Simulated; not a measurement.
# Vibrational modes of Zr

Zirconium (Zr, space group P6₃/mmc, No. 194). Drawn are two of the zone-centre modes. The arrows give direction and relative size of each atom's displacement. Modes computed with r²SCAN by linear response (a plane-wave cutoff of 500 eV and 18 × 18 × 10 k-points), at the computed lattice constants.

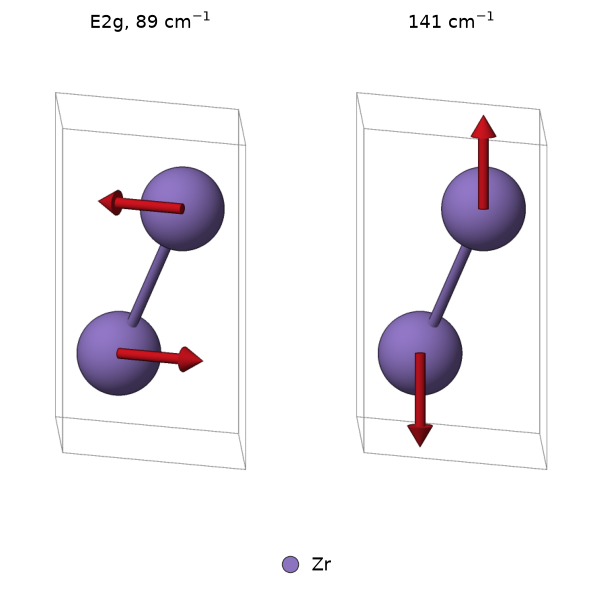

The E2g mode at 89 cm⁻¹ is twofold, so the motion can also point elsewhere. The mode at 141 cm⁻¹.

Run time: 6.7 min on 4 threads of Intel Xeon at 2.50GHz (Skylake/Cascade Lake), shared host (DFPT phonons, r2SCAN, Zr, 2 atoms, k-mesh 18×18×10, cutoff 500 eV).
